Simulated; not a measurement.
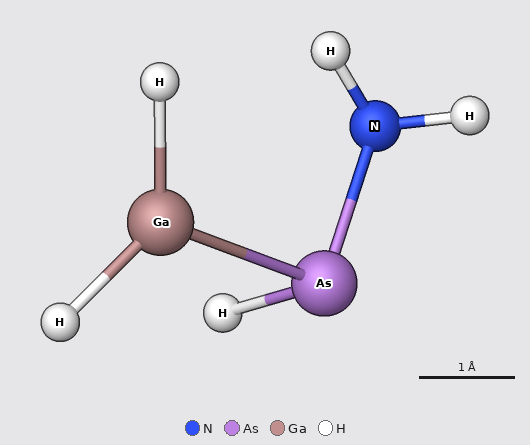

*The structure as given in the input (ball-and-stick view, seen at a tilt). Sticks mark near contacts.*

## Run report: GaAsNH₅ (charge −1), single-point calculation

System: GaAsNH₅, charge −1, multiplicity 10.
Method: UKS LC-wPBE/def2-TZVPD.

Some settings of this run were made unusual or wrong on purpose. The geometry comes from this level: PBE0-D4/def2-TZVP.

Input:
```yaml
crystal:
  periodic: [false, false, false]
  atoms:
    - {symbol: N, position_ang: [-0.403315, 1.508045, -0.762341]}
    - {symbol: As, position_ang: [-1.237525, 0.095686, 0.135621]}
    - {symbol: Ga, position_ang: [0.608429, -1.420875, 0.495852]}
    - {symbol: H, position_ang: [0.579343, 1.357923, -0.947372]}
    - {symbol: H, position_ang: [-0.870204, 1.657014, -1.646894]}
    - {symbol: H, position_ang: [-1.070201, 0.637589, 1.556719]}
    - {symbol: H, position_ang: [1.881879, -1.294909, -0.424528]}
    - {symbol: H, position_ang: [0.511594, -2.540473, 1.592954]}
basis:
  gaussian: {orbitals: def2-TZVPD}
total_charge: -1
magnetization: {spin_polarized: true, initial_magnetization: 9}
hamiltonian: {xc: {name: LC-wPBE}}
accuracy: high
scf: {lower_state_search: full}
output: {forces: true}
```

Run on 4 threads of Arm Neoverse V1, 23 GiB of memory available, shared host.

Launch command:
```bash
dft run in.yaml --threads 4 --pin off --events-out ev --progress --plain --max-ram 10444MiB
```

The program's output:
```
Functional definition: LC-wPBE
  name "LC-wPBE"
  cite "Vydrov & Scuseria, J. Chem. Phys. 125, 234109 (2006) doi:10.1063/1.2409292"
  cite "Heyd & Scuseria, J. Chem. Phys. 120, 7274 (2004) doi:10.1063/1.1668634"
  cite "Ernzerhof & Perdew, J. Chem. Phys. 109, 3313 (1998) doi:10.1063/1.476928"
  cite "Perdew, Burke & Ernzerhof, Phys. Rev. Lett. 77, 3865 (1996) doi:10.1103/PhysRevLett.77.3865"
  parent pbe
  parameter omega = 0.4/bohr
  exchange = pbe_x_sr(omega) + exact_x_lr(omega)
  correlation = pbe_c
3092 factors; integrals over basis functions are off by at most 4.7e-9 eV
846 factors; integrals over basis functions are off by at most 1.8e-9 eV
mean field evaluation 1: about -114741.9200 eV, gradient 3.8e1 eV
mean field evaluation 2: about -114741.9622 eV, gradient 3.8e1 eV
mean field evaluation 4: about -114752.0195 eV, gradient 8.3e0 eV
mean field evaluation 8: about -114753.0408 eV, gradient 8.8e-1 eV
mean field evaluation 16: about -114753.1706 eV, gradient 3.1e-2 eV
mean field evaluation 32: about -114753.1707 eV, gradient 1.7e-4 eV
mean field evaluation 64: about -114752.2172 eV, gradient 4.3e0 eV
mean field evaluation 96: about -114424.3285 eV, gradient 2.7e2 eV
mean field evaluation 128: about -114419.4443 eV, gradient 2.7e2 eV
mean field evaluation 160: about -114753.1686 eV, gradient 1.1e-1 eV
mean field evaluation 192: about -114753.1707 eV, gradient 1.9e-6 eV
mean field evaluation 224: about -114753.1707 eV, gradient 1.5e-2 eV
mean field evaluation 256: about -114753.1707 eV, gradient 2.0e-7 eV
mean field evaluation 288: about -114753.1707 eV, gradient 9.5e-4 eV
mean field evaluation 320: about -114719.3167 eV, gradient 6.6e1 eV
mean field evaluation 352: about -114753.1707 eV, gradient 2.7e-4 eV
mean field -114753.17069828 eV, -4217.1012406690 hartree, gradient 8.3e-8 eV, S^2 24.768439; 12 other end points of the search recorded, 0 dependent functions left out
the calculation of the forces begins
reference -114753.17069828 eV, -4217.1012406690 hartree; 43, 34 occupied and 147, 156 virtual orbitals, 3092 factors
Total energy: -114753.17069828 eV, -4217.1012406690 hartree
Atom 0 at    -0.403315     1.508045    -0.762341 Å, force     1.097021     2.513215    -2.912895 eV/Å
Atom 1 at    -1.237525     0.095686     0.135621 Å, force    -6.623653    -3.183842    -1.386301 eV/Å
Atom 2 at     0.608429    -1.420875     0.495852 Å, force     0.046219    -0.001919     0.164406 eV/Å
Atom 3 at     0.579343     1.357923    -0.947372 Å, force     2.117683     0.726339    -0.110162 eV/Å
Atom 4 at    -0.870204     1.657014    -1.646894 Å, force    -0.362168     1.345674    -0.982508 eV/Å
Atom 5 at    -1.070201     0.637589     1.556719 Å, force     0.726467     1.265080     4.463711 eV/Å
Atom 6 at     1.881879    -1.294909    -0.424528 Å, force     2.372840    -0.311122    -1.019215 eV/Å
Atom 7 at     0.511594    -2.540473     1.592954 Å, force     0.625591    -2.353425     1.782964 eV/Å
Dipole moment:    -0.466279    -0.255911     0.202003 e Å
```

Outcome:

```tsv
quantity	value
outcome	converged
total energy	−114753.1707 eV
⟨S²⟩	24.768
SCF solution under orbital rotations	stable
largest force (length of the vector)	7.479 eV/Å
wall time	86 s (CPU time 5.6 min)
peak memory	1.4 GiB
```

The input was spoiled on purpose: spin. The program still converged, but the numbers can't be taken as results for the intended system.
